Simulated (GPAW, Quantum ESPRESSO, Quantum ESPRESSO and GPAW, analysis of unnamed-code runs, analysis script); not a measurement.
**V_Li in Li2O (Fm-3m): one cell, two programs (Quantum ESPRESSO and GPAW)**

Aim: the levels of V_Li in Li2O (Fm-3m) from two independent programs, on the same model: a cell of 81 host atoms with 1 Li taken out. One script applies the same correction to both.

Calculated with Quantum ESPRESSO and GPAW; two programs on one cell.

## (1) Starting point

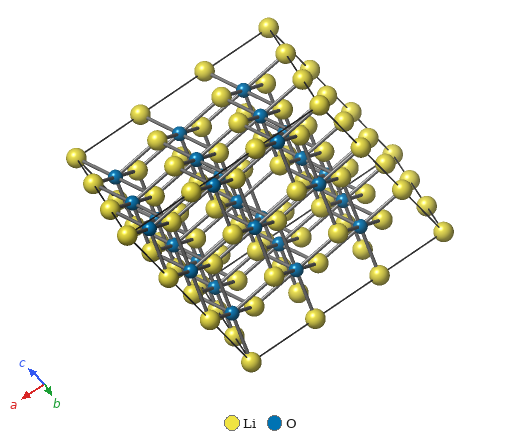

The starting structure, seen from a free direction (lithium yellow, oxygen blue). Bonds to atoms that aren't drawn are left out. Some periodic images of atoms are drawn too.

The cell holds 80 atoms: 53 Li and 27 O. Cell: a = 9.719 Å, b = 9.719 Å, c = 9.719 Å, α = 60.0°, β = 60.0°, γ = 60.0°. It derives from Li2O (space group Fm-3m). Nearest the centre at fractional (0.250, 0.583, 0.583): O53 at 1.98 Å, O26 at 1.98 Å, O44 at 1.98 Å, O50 at 1.98 Å, Li25 at 2.29 Å, Li40 at 2.29 Å, Li43 at 2.29 Å, Li22 at 2.29 Å.

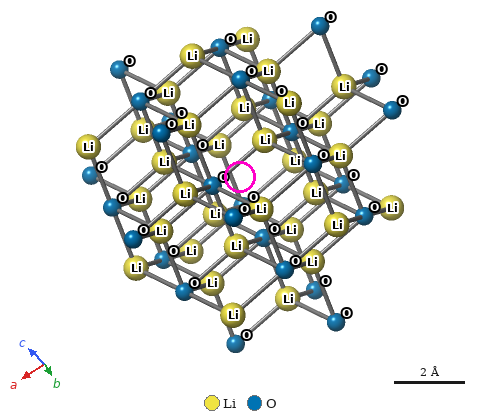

The atoms within 5 Å of the centre. A ring marks the centre wherever it is empty.

Structure file:

```
CELL_PARAMETERS angstrom
0.00000 6.87259 6.87259
6.87259 0.00000 6.87259
6.87259 6.87259 0.00000
ATOMIC_POSITIONS crystal
Li 0.25000 0.25000 0.25000
Li 0.08333 0.08333 0.08333
O 0.00000 0.00000 0.00000
Li 0.25000 0.25000 0.58333
Li 0.08333 0.08333 0.41667
O 0.00000 0.00000 0.33333
Li 0.25000 0.25000 0.91667
Li 0.08333 0.08333 0.75000
O 0.00000 0.00000 0.66667
Li 0.25000 0.58333 0.25000
Li 0.08333 0.41667 0.08333
O 0.00000 0.33333 0.00000
Li 0.08333 0.41667 0.41667
O 0.00000 0.33333 0.33333
Li 0.25000 0.58333 0.91667
Li 0.08333 0.41667 0.75000
O 0.00000 0.33333 0.66667
Li 0.25000 0.91667 0.25000
Li 0.08333 0.75000 0.08333
O 0.00000 0.66667 0.00000
Li 0.25000 0.91667 0.58333
Li 0.08333 0.75000 0.41667
O 0.00000 0.66667 0.33333
Li 0.25000 0.91667 0.91667
Li 0.08333 0.75000 0.75000
O 0.00000 0.66667 0.66667
Li 0.58333 0.25000 0.25000
Li 0.41667 0.08333 0.08333
O 0.33333 0.00000 0.00000
Li 0.58333 0.25000 0.58333
Li 0.41667 0.08333 0.41667
O 0.33333 0.00000 0.33333
Li 0.58333 0.25000 0.91667
Li 0.41667 0.08333 0.75000
O 0.33333 0.00000 0.66667
Li 0.58333 0.58333 0.25000
Li 0.41667 0.41667 0.08333
O 0.33333 0.33333 0.00000
Li 0.58333 0.58333 0.58333
Li 0.41667 0.41667 0.41667
O 0.33333 0.33333 0.33333
Li 0.58333 0.58333 0.91667
Li 0.41667 0.41667 0.75000
O 0.33333 0.33333 0.66667
Li 0.58333 0.91667 0.25000
Li 0.41667 0.75000 0.08333
O 0.33333 0.66667 0.00000
Li 0.58333 0.91667 0.58333
Li 0.41667 0.75000 0.41667
O 0.33333 0.66667 0.33333
Li 0.58333 0.91667 0.91667
Li 0.41667 0.75000 0.75000
O 0.33333 0.66667 0.66667
Li 0.91667 0.25000 0.25000
Li 0.75000 0.08333 0.08333
O 0.66667 0.00000 0.00000
Li 0.91667 0.25000 0.58333
Li 0.75000 0.08333 0.41667
O 0.66667 0.00000 0.33333
Li 0.91667 0.25000 0.91667
Li 0.75000 0.08333 0.75000
O 0.66667 0.00000 0.66667
Li 0.91667 0.58333 0.25000
Li 0.75000 0.41667 0.08333
O 0.66667 0.33333 0.00000
Li 0.91667 0.58333 0.58333
Li 0.75000 0.41667 0.41667
O 0.66667 0.33333 0.33333
Li 0.91667 0.58333 0.91667
Li 0.75000 0.41667 0.75000
O 0.66667 0.33333 0.66667
Li 0.91667 0.91667 0.25000
Li 0.75000 0.75000 0.08333
O 0.66667 0.66667 0.00000
Li 0.91667 0.91667 0.58333
Li 0.75000 0.75000 0.41667
O 0.66667 0.66667 0.33333
Li 0.91667 0.91667 0.91667
Li 0.75000 0.75000 0.75000
O 0.66667 0.66667 0.66667
```

The host's dielectric constants go in as inputs: 2.94 for the electrons alone, 7.43 with the ions, from a response run on this crystal (DFPT, PBEsol, ph.x of Quantum ESPRESSO) at that run's own cell.

The cell's shortest repeat is 9.7 Å.

## (2) Quantum ESPRESSO: the charge states

Each charge needs its own total energy at its own relaxed structure. The first state starts from small random displacements of the atoms near the defect, and the others from the structure of a charge already relaxed. A uniform background keeps charged cells neutral.

Method: Quantum ESPRESSO plane-wave DFT, PBEsol, GBRV 1.5 PBEsol potentials. One state in full; the table below says how the others differ.

Input file pw.in:

```
&CONTROL
  calculation = 'relax'
  prefix = 'pwscf'
  outdir = './tmp'
  pseudo_dir = './pseudo'
  tprnfor = .true.
  disk_io = 'low'
  nstep = 70
  forc_conv_thr = 0.00097
  etot_conv_thr = 0.0001
/
&SYSTEM
  ibrav = 0
  nat = 80
  ntyp = 2
  ecutwfc = 40
  ecutrho = 324
  nbnd = 165
  occupations = 'fixed'
  tot_charge = -1
  nosym = .true.
/
&ELECTRONS
  conv_thr = 8d-08
  electron_maxstep = 100
  mixing_beta = 0.5
/
&IONS
  ion_dynamics = 'bfgs'
/
ATOMIC_SPECIES
Li     6.9400 li_pbesol_v1.4.uspp.F.UPF
O     15.9990 o_pbesol_v1.2.uspp.F.UPF
CELL_PARAMETERS angstrom
   0.0000000000    6.8725859232    6.8725859232
   6.8725859232    0.0000000000    6.8725859232
   6.8725859232    6.8725859232    0.0000000000
ATOMIC_POSITIONS crystal
Li     0.2500000000    0.2500000000    0.2500000000
Li     0.0833333333    0.0833333333    0.0833333333
[... 1 atom line left out ...]
Li     0.2484315119    0.2562658983    0.5806886051
[... 11 atom lines left out ...]
Li     0.0849856185    0.4106793473    0.7505934417
[... 5 atom lines left out ...]
Li     0.0831843477    0.7443465092    0.4210016423
[... 2 atom lines left out ...]
Li     0.0797105010    0.7464070414    0.7542642648
O      0.0022024421    0.6605229948    0.6675042269
[... 12 atom lines left out ...]
Li     0.5792779127    0.5825814983    0.5822467476
Li     0.4203096538    0.4122605159    0.4202068081
[... 2 atom lines left out ...]
Li     0.4175198922    0.4158029292    0.7449329963
O      0.3380372735    0.3291897599    0.6637906725
[... 4 atom lines left out ...]
Li     0.4141879324    0.7454363275    0.4209496933
O      0.3331129893    0.6670949140    0.3280973174
[... 2 atom lines left out ...]
O      0.3392135090    0.6645334846    0.6666347473
[... 26 atom lines left out ...]
O      0.6666666667    0.6666666667    0.6666666667
K_POINTS crystal
1
0.25 0.25 0.25 1.0
```

Input file pp_potential.in:

```
&INPUTPP
  prefix = 'pwscf'
  outdir = './tmp'
  filplot = 'potential.dat'
  plot_num = 11
/
&PLOT
  nfile = 1
  filepp(1) = 'potential.dat'
  iflag = 3
  output_format = 6
  fileout = 'potential.cube'
/
```

Command:

```sh
$ OMP_NUM_THREADS=1 mpirun -n 4 pw.x -in pw.in > pw.out
$ OMP_NUM_THREADS=1 mpirun -n 4 pp.x -in pp_potential.in > pp_potential.out
```

What it wrote:

```text
[shortened: banners, details of potentials and solvers, and blank lines are left out]
     one sub-group per band group will be used
     scalapack distributed-memory algorithm (size of sub-group:  2*  2 procs)
     bravais-lattice index     =            0
     lattice parameter (alat)  =      18.3668  a.u.
     unit-cell volume          =    4381.1400 (a.u.)^3
     number of atoms/cell      =           80
     number of atomic types    =            2
     number of electrons       =       322.00
     number of Kohn-Sham states=          165
     kinetic-energy cutoff     =      40.0000  Ry
     charge density cutoff     =     324.0000  Ry
     scf convergence threshold =      8.0E-08
     mixing beta               =       0.5000
     number of iterations used =            8  plain     mixing
     energy convergence thresh.=      1.0E-04
     force convergence thresh. =      9.7E-04
     Exchange-correlation= SLA  PW   PSX  PSC
                           (   1   4  10   8   0   0   0)
[...]
total energy              =   -1638.44297979 Ry
     estimated scf accuracy    <          8.7E-10 Ry
     iteration #  8     ecut=    40.00 Ry     beta= 0.50
[...]
k = 0.1768 0.1768 0.1768 ( 18717 PWs)   bands (ev):
   -39.5497 -39.5080 -39.4987 -39.4986 -39.4744 -39.4708 -39.4701 -39.4591
[...]
highest occupied, lowest unoccupied level (ev):     2.7495    8.2448
!    total energy              =   -1638.44297979 Ry
     estimated scf accuracy    <          5.3E-11 Ry
[...]
convergence has been achieved in   8 iterations
     Forces acting on atoms (cartesian axes, Ry/au):
     atom    1 type  1   force =     0.00025739   -0.00063757   -0.00034499
[...]
Total force =     0.004831     Total SCF correction =     0.000006
[...]
bfgs converged in  14 scf cycles and  13 bfgs steps
[...]
End of BFGS Geometry Optimization
     Final energy             =   -1638.4429797941 Ry
[...]
ATOMIC_POSITIONS (crystal)
Li               0.2481391159        0.2498004826        0.2509631075
[...]
JOB DONE.
```

Run time: 14 min. Hardware: 4 MPI ranks of Arm Neoverse V1, shared host; peak memory 2 GiB.

The runs, on 4 MPI ranks of Arm Neoverse V1, shared host:

```
charge  moment held (μB)                k-points   occupations        outcome  force calls  largest force component (eV/Å)     time
    −1           no spin  one point at (¼, ¼, ¼)         fixed      converged           14                           0.021   14 min
    +1           no spin  one point at (¼, ¼, ¼)         fixed  not converged            -                               -  8.3 min
    +1           no spin  one point at (¼, ¼, ¼)  0.01 eV wide      converged            9                           0.017   13 min
    +1                 2  one point at (¼, ¼, ¼)         fixed      converged            5                           0.022   12 min
     0                 1  one point at (¼, ¼, ¼)         fixed      converged            9                           0.023   25 min
```

## (3) GPAW: the charge states

Each charge needs its own total energy at its own relaxed structure. GPAW starts from the structures that Quantum ESPRESSO relaxed in the same cell. A uniform background keeps charged cells neutral.

Method: GPAW plane-wave PAW DFT, PBEsol. One state in full; the table below says how the others differ.

Input file run.py:

```python
import numpy as np
from ase.io import read, write
from ase.parallel import parprint, world
from gpaw import GPAW, PW
from gpaw import setup_paths
from ase.optimize import BFGS

setup_paths.insert(0, '.')
atoms = read('POSCAR')
calc = GPAW(mode=PW(550),
            xc='PBEsol',
            kpts=[[0.25, 0.25, 0.25]],
            charge=-1,
            occupations={'name': 'fermi-dirac', 'width': 0.001},
            nbands=116,
            convergence={'density': 1e-05, 'forces': 0.001},
            maxiter=150,
            symmetry='off',
            txt='gpaw.txt')
atoms.calc = calc
opt = BFGS(atoms, trajectory='relax.traj', logfile='-')
done = opt.run(fmax=0.025, steps=80)
parprint('Converged:', done)
energy = atoms.get_potential_energy()
forces = atoms.get_forces()
parprint(f'Energy: {energy:.6f} eV, largest force {np.linalg.norm(forces, axis=1).max():.4f} eV/A')
calc.write('gs.gpw')
write('final.xyz', atoms)
for s in range(calc.get_number_of_spins()):
    parprint('Levels (eV), spin', s, calc.get_eigenvalues(kpt=0, spin=s)[-16:].round(3))
field = calc.get_electrostatic_potential()
if world.rank == 0:
    np.save('potential.npy', field)
field = calc.get_pseudo_density()
if world.rank == 0:
    np.save('density.npy', field)
```

Input file POSCAR:

```
Li O  Li O  Li O  Li O  Li O  Li O  Li O  Li O  Li O  Li O  Li O  Li O  Li O  Li O  Li O  Li O  Li O  Li O  Li O  Li O  Li O  Li O  Li O  Li O  Li O  Li O  Li O 
 1.0000000000000000
     0.0000000000000000    6.8725859230957198    6.8725859230957198
     6.8725859230957198    0.0000000000000000    6.8725859230957198
     6.8725859230957198    6.8725859230957198    0.0000000000000000
 Li  O   Li  O   Li  O   Li  O   Li  O   Li  O   Li  O   Li  O   Li  O   Li  O   Li  O   Li  O   Li  O   Li  O   Li  O   Li  O   Li  O   Li  O   Li  O   Li  O   Li  O   Li  O   Li  O   Li  O   Li  O   Li  O   Li  O  
   2   1   2   1   2   1   2   1   1   1   2   1   2   1   2   1   2   1   2   1   2   1   2   1   2   1   2   1   2   1   2   1   2   1   2   1   2   1   2   1   2   1   2   1   2   1   2   1   2   1   2   1   2   1
Direct
  0.2481391158966129  0.2498004826269964  0.2509631075421280
  0.0830415325630936  0.0833444650990792  0.0839888887122839
[... 13 atom lines left out ...]
  0.1007414364114123  0.4332055878080165  0.7331485559062144
[... 4 atom lines left out ...]
  0.2516639178381906  0.9145082968723428  0.5856700405682743
  0.1011974478318242  0.7312625061935428  0.4347554381645772
[... 2 atom lines left out ...]
  0.0999400568468558  0.7324571613081858  0.7338156778324773
 -0.0151119047984160  0.6708256364865907  0.6722037594553576
[... 12 atom lines left out ...]
  0.5814324703804554  0.5848074050489360  0.5852983631690563
  0.3997561314816326  0.4334354755186280  0.4341225278447596
[... 2 atom lines left out ...]
  0.3993603311923205  0.4332739738814128  0.7331460043867976
  0.3384648399521144  0.3174941073383873  0.6717486880501233
[... 4 atom lines left out ...]
  0.3992239333589772  0.7326840267357069  0.4340039790306460
  0.3385344263595388  0.6710570298592666  0.3181952177779184
[... 2 atom lines left out ...]
  0.3381726592976758  0.6711253449865391  0.6719435996724703
[... 26 atom lines left out ...]
  0.6661952515388883  0.6665758851676109  0.6673158464881986
```

Command:

```sh
$ gpaw-setup -f PBEsol Li O
$ OMP_NUM_THREADS=1 mpirun -n 4 gpaw python run.py > stdout
```

What it wrote:

```text
[shortened: banners, details of potentials and solvers, and blank lines are left out]
Input parameters:
  mode=PW(ecut=550.0),
  charge=-1,
  convergence={'density': 1e-05, 'forces': 0.001},
  kpts=KPoints(kpts=array([[0.25, 0.25, 0.25]])),
  maxiter=150,
  nbands=116,
  occupations=Occupations(name='fermi-dirac', width=0.001),
  symmetry=Symmetry(point_group=False, time_reversal=False),
  xc=XC(name='PBEsol')
Atoms  # Å, Bohr magnetons
|    | symbol |         x |         y |         z |    initial magnetic moments |
|  0 |     Li |  3.441541 |  3.430123 |  3.422133 | ( 0.0000,  0.0000,  0.0000) |
[...]
Unit cell  # Å
| periodic |        x |        y |        z |  lengths |    angles |
|      yes | 0.000000 | 6.872586 | 6.872586 | 9.719304 | 60.000000 |
|      yes | 6.872586 | 0.000000 | 6.872586 | 9.719304 | 60.000000 |
|      yes | 6.872586 | 6.872586 | 0.000000 | 9.719304 | 60.000000 |
Number of symmetries: 1
[...]
Fermi level: 3.353
[...]
| band index |      eig [eV] | occ [0-2] |
|          0 |       -14.180 |     2.000 |
[...]
Gap: 5.474 eV
[...]
Forces  # eV/Ang
|        x |        y |        z |
|  0.00528 | -0.01542 | -0.00769 |  # Li   0
[...]
SCF iterations
|iter     | |      energy | eigst |  dens |force |
[...]
Converged in 8 steps
[...]
Energy contributions relative to reference atoms: (reference = -65572.008562)
Energy contributions:
  Kinetic:         446.225052
  Coulomb:        -387.674131
  Zero:              3.275767
  External:          0.000000
  Xc:             -452.328696
  Entropy:          -0.000000
[...]
Free energy:    -390.502008
  Extrapolated:   -390.502008
[...]
Fermi level: 3.353
[...]
| band index |      eig [eV] | occ [0-2] |
|          0 |       -14.184 |     2.000 |
[...]
Gap: 5.470 eV
[...]
Forces  # eV/Ang
|        x |        y |        z |
|  0.00237 | -0.00743 | -0.00460 |  # Li   0
[key lines of the parts left out:]
dipole moment: (221.218343, -85.673872, 27.483322)  # |e|*Ang
```

The runs, on 4 MPI ranks of Arm Neoverse V1, shared host:

```
charge  moment held (μB)                k-points    occupations    outcome  force calls  largest force component (eV/Å)
    −1           no spin  one point at (¼, ¼, ¼)  0.001 eV wide  converged            3                           0.013
    +1           no spin  one point at (¼, ¼, ¼)   0.01 eV wide  converged            3                           0.014
    +1                 2  one point at (¼, ¼, ¼)  0.001 eV wide  converged            3                           0.016
     0                 1  one point at (¼, ¼, ¼)  0.001 eV wide  converged            3                           0.018
```

## (4) Corrections

A charged cell interacts with its periodic copies and the background. The energy of a point charge, screened by the host's static dielectric constant, removes the leading part. The potential at far atoms (Gaussian weight of 0.7 Å), less the host's and less the model's, gives a shift, which enters times the charge. Each program has its own host run, band edges and elemental references.

Quantum ESPRESSO, by state, in eV:

```
charge  moment (μB)  energy over the host, electrons at the valence top  point-charge term  shift at far sites  its spread  correction
    −1            0                                             199.000              0.323              -0.043       0.076       0.367
    +1            0                                             199.269              0.323              -0.262       0.054       0.062
    +1            2                                             199.209              0.323              -0.259       0.057       0.064
     0            1                                             199.089              0.000              -0.152       0.065       0.000
```

GPAW, by state, in eV:

```
charge  moment (μB)  energy over the host, electrons at the valence top  point-charge term  shift at far sites  its spread  correction
    −1            0                                               5.471              0.323              -0.032       0.075       0.355
    +1            0                                               5.692              0.323              -0.245       0.055       0.078
    +1            2                                               5.632              0.323              -0.243       0.057       0.081
     0            1                                               5.536              0.000              -0.135       0.065       0.000
```

## (5) Side by side

Gap and levels in eV, each from its own valence top; in brackets without the correction:

```
         program    gap           (+1/0)          (0/−1)
Quantum ESPRESSO  4.891  -0.184 (-0.119)  0.277 (-0.089)
            GPAW  4.871  -0.177 (-0.096)  0.290 (-0.065)
```

Formation energies in eV, Fermi level at the valence top, the exchanged atoms taken from or given to their elements:

```
charge  Quantum ESPRESSO   GPAW  difference
    +1             3.756  3.755      -0.001
     0             3.573  3.578       0.005
    −1             3.850  3.868       0.018
```

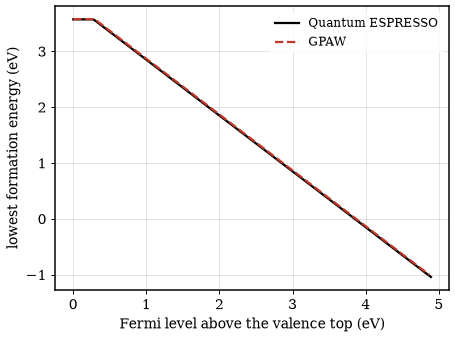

Lowest formation energy against the Fermi level, by program.

## (6) What came out

```
difference in the gap                    : 0.020 eV
largest difference in a level            : 0.013 eV
largest difference in a formation energy : 0.018 eV
```

**Reading.** The corrected levels differ by at most 0.013 eV, at (0/−1), the gaps by 0.020 eV and the formation energies by 0.018 eV. Quantum ESPRESSO gives (0/−1) at 0.28 eV from the valence top, in doubt (see the remarks), in a gap of 4.89 eV (charges −1 to +1 were run). GPAW gives (0/−1) at 0.29 eV from the valence top, in doubt (see the remarks), in a gap of 4.87 eV (charges −1 to +1 were run). From the first structures the second relaxations gained at most 0.001 eV. The remarks that follow take the numbers of Quantum ESPRESSO. Of the steps between neighbouring charges, (+1/0) (-0.18 eV) lies outside the gap. Where such a step puts a carrier into a host band, it costs more at these k-points than at the band edge (no band-filling term is applied), and its value means little; where the carrier stays bound, the too small gap or a large relaxation puts the step outside. (0/−1) stands at 0.28 eV corrected and at 0.06 eV with the shift of the neutral cell alone; the second value is within 0.25 eV of a band edge or past it. The correction assumes a bound carrier. At charge 0 and +1 the lowest empty level stands within 0.1 eV of the host's valence top or under it, so that hole isn't clearly bound. Under Li-rich conditions the lowest formation energy of the charges run is negative for Fermi levels from 3.85 to 4.89 eV. Under O-rich conditions the lowest formation energy of the charges run is negative for Fermi levels from 1.03 to 4.89 eV. Where the chemical potentials rest on the O2 molecule, as in the limit rich in that element, it is taken at 0 K, with no correction of the binding and no zero-point energy. Core time for the states listed: 4.8 h with Quantum ESPRESSO, the first from displaced ideal sites and the others chained to it, on shared hosts. Agreement tests the programs, not the model: both share the functional, the cell, the sampling and the correction. Limits: one k-point off the zone centre stands for the whole zone; PBEsol makes the gap too small and tends to spread out bound carriers.

[Logs are printed without paths, hosts, clocks, repeated set-up lines and the standing remarks that a program may print on its own settings, such as how far it seeks lower states.]

[Hosts, paths, dates, database ids (printed as entryN), source tags and the programs' standing remarks are cut or masked in the printed files.]

[Where a table of states has a column of steps, it counts the stored structures, which are thinned; the runs took as many ionic steps or more.]

[For some hosts the program warned that the k-mesh of the response run may be too coarse for force constants and the static dielectric constant; such warnings are not shown here.]

[This study's Quantum ESPRESSO runs used version 7.5.]
